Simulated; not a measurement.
Single-point calculation, with input and output: C₃H₅O (charge +1)

C₃H₅O, charge +1, SMILES C1=C[OH+]C1, computed with RKS PBE-D4/def2-TZVPP.

The geometry is a minimum found at another level. The geometry comes from this level: PBE0-D4/def2-TZVP.

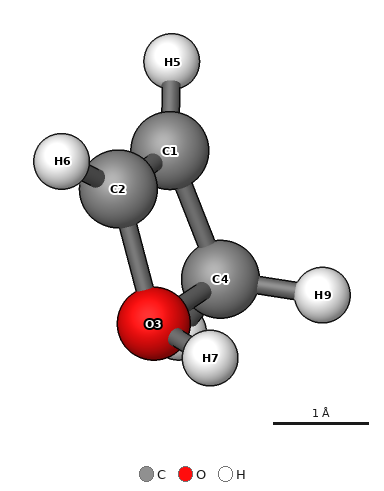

*The structure as given in the input (ball-and-stick view, seen at a tilt; atoms are numbered from 1 in the order of the input).*

Bond lengths as drawn: C–C 1.32 to 1.49 Å, C–H 1.08 to 1.09 Å, C–O 1.48 to 1.54 Å and H–O 0.98 Å.

The input
```yaml
crystal:
  periodic: [false, false, false]
  atoms:
    - {symbol: C, position_ang: [-0.685449, 0.656005, -0.357196]}
    - {symbol: C, position_ang: [0.618305, 0.777560, -0.484569]}
    - {symbol: O, position_ang: [0.956980, -0.363199, 0.387080]}
    - {symbol: C, position_ang: [-0.565865, -0.564740, 0.488372]}
    - {symbol: H, position_ang: [-1.531256, 1.235737, -0.690378]}
    - {symbol: H, position_ang: [1.418258, 1.377282, -0.891444]}
    - {symbol: H, position_ang: [1.443994, -1.093952, -0.040745]}
    - {symbol: H, position_ang: [-0.826714, -0.499275, 1.543651]}
    - {symbol: H, position_ang: [-0.828243, -1.525418, 0.045239]}
basis:
  gaussian: {orbitals: def2-TZVPP}
total_charge: 1
hamiltonian: {xc: pbe, dispersion: d4}
```

Launch command:
```bash
dft run in.yaml --threads 2 --pin off --events-out ev --progress --plain --max-ram 4352MiB
```

What the program printed
```
Functional definition: PBE
  name "PBE"
  cite "Perdew, Burke & Ernzerhof, Phys. Rev. Lett. 77, 3865 (1996) doi:10.1103/PhysRevLett.77.3865"
  parent pbe
  parameter kappa = 0.804
  parameter beta = 0.06672455060314922
  exchange = pbe_x(kappa = kappa, mu = beta*pi^2/3)
  correlation = pbe_c(beta = beta)
986 factors; their error is unknown
mean field evaluation 1: about -5210.0711 eV, gradient 8.4e1 eV
mean field evaluation 2: about -5186.7782 eV, gradient 1.3e2 eV
mean field evaluation 4: about -5224.6393 eV, gradient 1.5e1 eV
mean field evaluation 8: about -5225.0401 eV, gradient 2.5e-1 eV
mean field evaluation 16: about -5225.0101 eV, gradient 4.0e-4 eV
mean field -5225.01005204 eV, -192.0155777736 hartree, gradient 4.8e-5 eV, S^2 0.000000; 0 other end points of the search recorded, 0 dependent functions left out
reference -5225.01008565 eV, -192.0155790087 hartree; 15, 15 occupied and 179, 179 virtual orbitals, 986 factors
Total energy: -5225.12178111 eV, -192.0196837411 hartree
```

Key numbers

- outcome: converged
- total energy: −5225.1218 eV
- mean-field energy: −5225.0101 eV
- dispersion energy: −0.1117 eV
- SCF solution under orbital rotations: stable
- hardware: 2 threads of Arm Neoverse V2, 23 GiB of memory available, shared host
- wall time: 1.9 s (CPU time 3.6 s)
- peak memory: 0.18 GiB
